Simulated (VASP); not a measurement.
# Vibrational modes of SrFe₂As₂

SrFe₂As₂ (space group I4/mmm, No. 139). The arrows show how the atoms move in two of the vibrations at the zone centre; half a period later all arrows turn round. Modes computed with PBEsol in VASP (10 × 10 × 10 k-points), at the computed lattice constants.

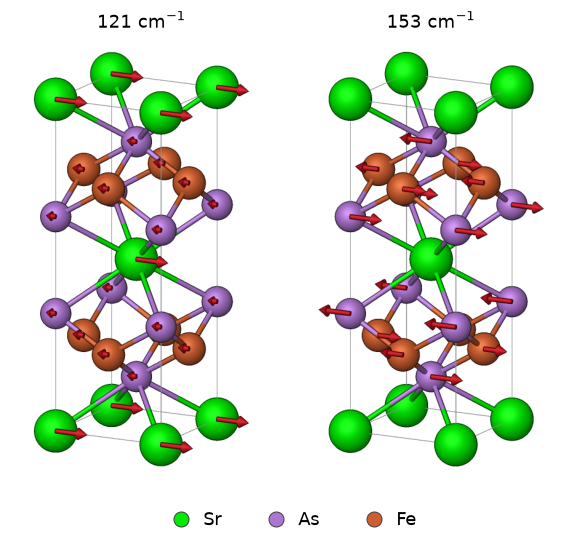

- The mode at 121 cm⁻¹ is twofold, so the motion can also point elsewhere; in it Sr has 75 % of the kinetic energy.
- The mode at 153 cm⁻¹ is twofold, so the motion can also point elsewhere; in it only As and Fe atoms move.

The run is spin-polarised.

Measured cost: 7.5 min on 8 MPI ranks of Intel Xeon 6975P-C (Granite Rapids), shared host (VASP, finite displacements, PBEsol, spin-polarised, SrFe2As2, 5 atoms, k-mesh 10×10×10, cutoff 450 eV).
